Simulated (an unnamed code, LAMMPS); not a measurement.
## Zn44Se15S29 with crystalline order left by the classical run (88 atoms): a reference run and its variants

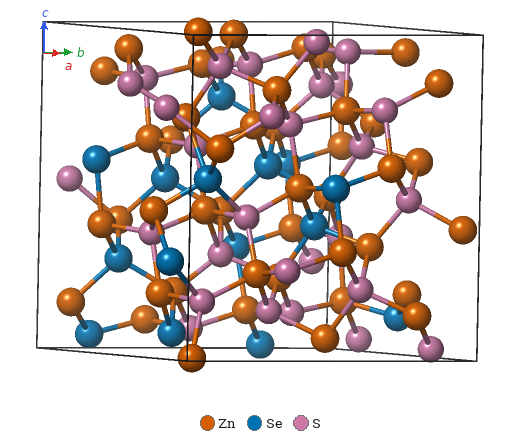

The cell (zinc orange, selenium blue, sulfur pink). Some periodic images of atoms are drawn too.

Density of this cell: 4.52 g/cm³. The cell holds 88 atoms: 44 Zn, 15 Se and 29 S. Its edges and angles: a = 12.241 Å, b = 12.241 Å, c = 12.241 Å, α = 90.0°, β = 90.0°, γ = 90.0°. 88 atoms (44 Zn, 15 Se, 29 S) placed at random at 4.52 g/cm³, melted at 2500 K for 10 ps at fixed volume with the Stillinger-Weber II-VI potential (Zhou et al., Phys. Rev. B 88, 085309 (2013)). Quenched from 2500 K to 300 K at 3 K/ps and fixed volume, held 5 ps.

Geometry: as built.

Reference run: Kohn-Sham DFT, PBE, PAW (set soft_2, large core), plane waves (unnamed code), cutoff 420 eV, Γ point, fermi-dirac smearing of 0.05 eV.

- r.m.s. force component: 0.3223 eV/Å
- pressure: 1.543 GPa
- gap (highest filled to lowest empty level): 0.3372 eV
- SCF cycles: 14
- time: 17 s on 4 threads of AMD EPYC 9B45 (Zen 5), shared host

**Question.** The same geometry is run again with each of these changes. How far do the results move, and how long does each run take?
- accuracy high
- k-mesh 2×2×2
- support functions medium
- cutoff 500 eV
- support functions low
- functional r2SCAN (small core, 500 eV)

Differences are against the plane-wave reference (Kohn-Sham DFT, PBE, PAW (set soft_2, large core), plane waves), whose r.m.s. force component is 0.322 eV/Å. Energies are set beside the reference only for runs with its functional, potentials and electron count. The program adds a Pulay correction for the finite basis to its stress, so pressure follows the cutoff otherwise than in a code without one. Times are for 4 threads of AMD EPYC 9B45 (Zen 5), shared host. The reference's time includes ELF and grids, which some other runs skip.

| run | Δ force, r.m.s. (meV/Å) | share of r.m.s. force (%) | Δ energy (meV/atom) | Δ pressure (GPa) | Δ gap (eV) | cycles | time | host memory (GiB) |
| --- | --- | --- | --- | --- | --- | --- | --- | --- |
| reference | - | - | - | - | - | 14 | 17 s | 2.8 |
| accuracy high | 0.005 | 0.0014 | 0 | 1.0e-4 | 0 | 19 | 20 s | 2.8 |
| k-mesh 2×2×2 | 52.7 | 16.3 | -3.87 | 0.0082 | - | 15 | 2.5 min | 7.1 |
| support functions medium | 0.647 | 0.201 | -1.86 | 0.0069 | 0.0014 | 16 | 78 s | 3.0 |
| cutoff 500 eV | 0.254 | 0.0787 | -1.39 | -0.008 | 2.0e-4 | 15 | 20 s | 3.3 |
| support functions low | 0.721 | 0.224 | -1.86 | 0.0104 | 0.0017 | 13 | 63 s | 3.0 |
| functional r2SCAN (small core, 500 eV) | 56.8 | 17.6 | - | -2.19 | 0.134 | 12 | 36 s | 5.5 |

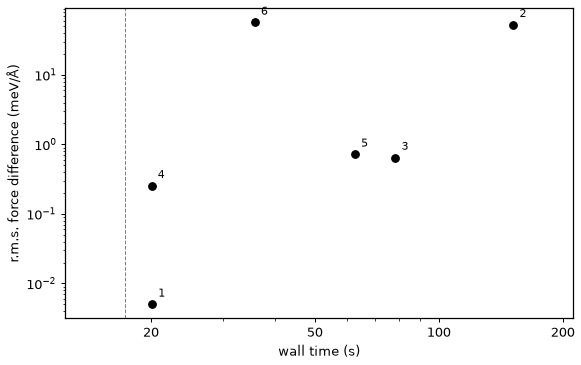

Force difference from the reference against wall time; the dashed line marks the reference's time. Points: 1 accuracy high; 2 k-mesh 2×2×2; 3 support functions medium; 4 cutoff 500 eV; 5 support functions low; 6 functional r2SCAN (small core, 500 eV).

Among numerical settings the force difference runs from 0.005 meV/Å (accuracy high) to 53 meV/Å (k-mesh 2×2×2). The tighter setting k-mesh 2×2×2 moves forces by 16 %, so the reference isn't converged in that respect. At 88 atoms the fastest of the runs at a preset level, support functions low, takes roughly 3.6 times the time of plane waves (whose run also made extra analyses, so the like-for-like ratio is larger), in 13 SCF cycles against 14. Differences between support functions and plane waves include what basis error the plane-wave run still has. 

[Hosts, paths, dates, database ids (printed as entryN), source tags and the programs' standing remarks are cut or masked in the printed files.]
